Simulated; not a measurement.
# How Tc reflects light

Tc (space group P6₃/mmc, No. 194); a = 2.740 Å and c = 4.398 Å. The run used r²SCAN, for independent particles, on a mesh of 15 × 15 × 8 k-points. The carriers enter as a Drude term with a damping of 0.10 eV, which is set by hand. The field points across the optic axis.

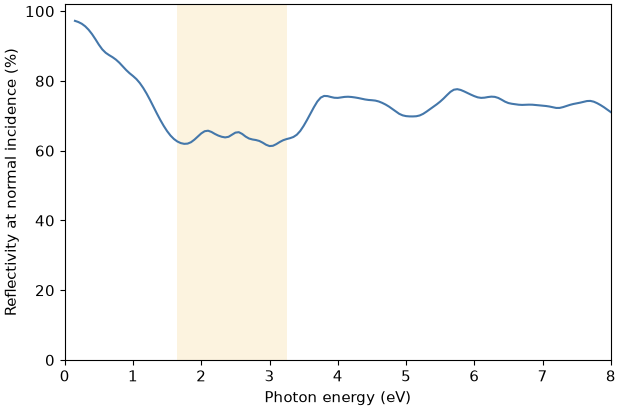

At 0.5 eV the metal reflects 90 % of the light. Within the visible range (shaded) the value runs between 61 and 66 %. It stays above one half up to 8 eV. The carriers alone would have a plasma energy of 7.7 eV; transitions between bands shape the curve as well.

Local fields are left out.

Unless a measurement is named, the values are calculated.

Run time: 1.8 min on 4 threads of Arm Neoverse V1, shared host (SCF and optical response, r2SCAN, Tc, 2 atoms, k-mesh 12×12×7, cutoff 500 eV, dense mesh 15×15×8).
